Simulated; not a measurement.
In doubt: masses and optical values from hybrid runs of this build are listed as unsure (in some of the runs), which bears on the screening that GW takes from such a start.

Consider BiOCl (P4/nmm).

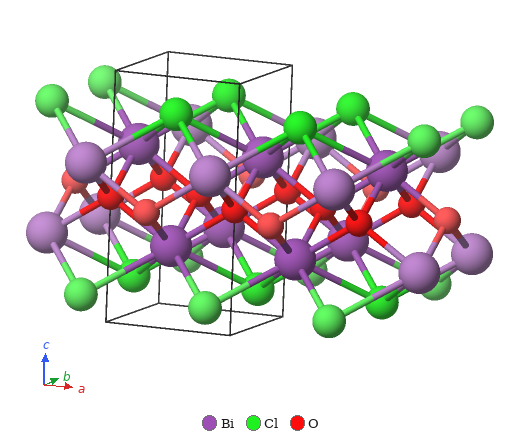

The structure (bismuth purple, chlorine green, oxygen red). 2×1×1 cells are drawn. Some periodic images of atoms are drawn too.

```cif
data_structure
_symmetry_space_group_name_H-M 'P 1'
_symmetry_Int_Tables_number 1
_cell_length_a 3.8855
_cell_length_b 3.8855
_cell_length_c 7.3489
_cell_angle_alpha 90.000
_cell_angle_beta 90.000
_cell_angle_gamma 90.000
_cell_volume 110.95
loop_
_atom_site_label
_atom_site_type_symbol
_atom_site_fract_x
_atom_site_fract_y
_atom_site_fract_z
_atom_site_occupancy
Bi1 Bi 0.50000 0.00000 0.32904 1
Bi2 Bi 0.00000 0.50000 0.67096 1
Cl3 Cl 0.00000 0.50000 0.14720 1
Cl4 Cl 0.50000 0.00000 0.85280 1
O5 O 0.00000 0.00000 0.50000 1
O6 O 0.50000 0.50000 0.50000 1
```

The cell and positions come from the Crystallography Open Database and are kept as given unless a step says otherwise. Spin-orbit coupling is left out unless a run names it. PAW set soft_2, made with PBE.

Gaps computed with an electronic-structure code without a self-energy: HSE06 3.60 eV and PBE0 4.28 eV.

Question: Estimate the G0W0@HSE06 gap with 4×4×2 mesh, 878 empty bands, screening to 230 eV, default PAW files.

About 4.21 eV: on its mesh the run moves the gap from 3.70 eV by +0.61 eV, and the mesh misses the edges by 0.10 eV. Among the scalar-relativistic levels given, PBE0 is nearest (+0.07 eV). Bands and cutoff are finite, so the gap is not at the basis limit. The miss can reach some tenths of an eV and take either sign; the mesh is an error of its own. The 4×4×2 mesh is coarse for this cell (its supercell is 15 Å along the shortest edge). The RPA ε∞ on it, from the HSE06 start, is 4.07 and 4.97; such meshes misread the long-range screening, most where the gap is narrow. Where an edge is built on 6p states of lead, bismuth or thallium, scalar-relativistic gaps usually stand too wide, by a few tenths to over one eV. The many-body steps are scalar-relativistic: spin-orbit coupling is not in them.

What the underlying runs cost (BiClO, 6 atoms, k-mesh 4×4×2, cutoff 420 eV), all on 1 × NVIDIA H100 80GB HBM3 (shared by up to 3 runs) with 3 threads of AMD EPYC 7R13 (Zen 3), shared host:

| run | level | empty bands | screening cutoff | frequencies | wall time |
| --- | --- | --- | --- | --- | --- |
| SCF and bands | HSE06 | – | – | – | 16 s |
| G0W0 | HSE06 | 878 | 230 eV | contour deformation | 74 s |
| SCF and bands | PBE0 | – | – | – | 39 s |

[Paths, hosts, dates, memory and timing lines, banners, echoed tables and standing remarks are left out of the program output.]

[Logs are printed without paths, hosts, clocks, repeated set-up lines and the standing remarks that a program may print on its own settings, such as how far it seeks lower states.]

[Runs of the session that timed out or met a known fault of the program may be left out.]

[Cells called generated may have been cut or substituted from an entry of the Crystallography Open Database or the Materials Project.]

[Hosts, paths, dates, database ids (printed as entryN), source tags and the programs' standing remarks are cut or masked in the printed files.]
